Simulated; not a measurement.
# Relaxation around N on the O site in ZnO

N on the O site in ZnO, a crystal with space group P6₃mc: charge state −1, in a supercell of 72 atoms. The atoms were relaxed with r²SCAN.

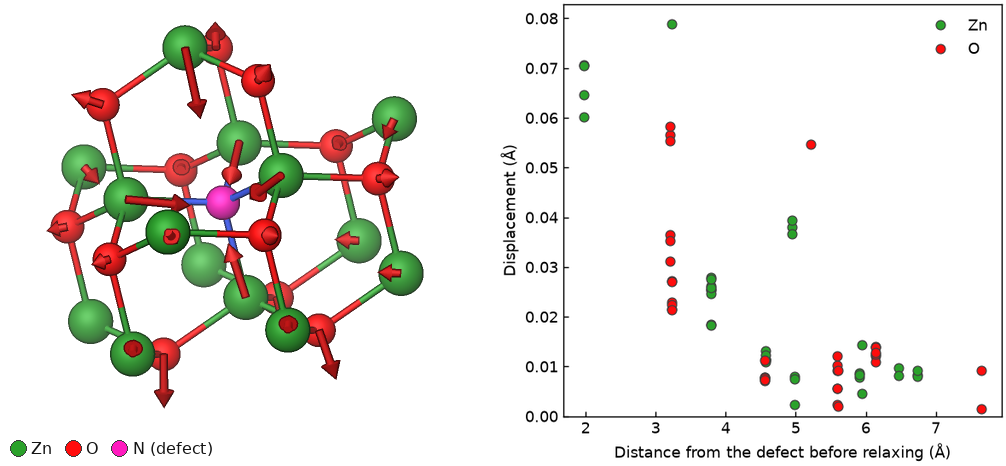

Left: the surroundings of the defect before relaxing, with arrows 19 times as long as the displacements. Right: how far each other atom moves.

The nearest neighbours of the N atom are four Zn. Their distance from it shrinks from 1.97 to 1.91 Å on average. The largest displacement of another atom is 0.08 Å; beyond 4.9 Å, half the shortest distance between a defect and its periodic image, no atom moves by more than 0.06 Å.

Run time: 3 min on 4 threads of Arm Neoverse V2, shared host (relaxation of atoms, r2SCAN, Zn36NO35, 72 atoms, charge -1, k-mesh 1×1×1, cutoff 500 eV).
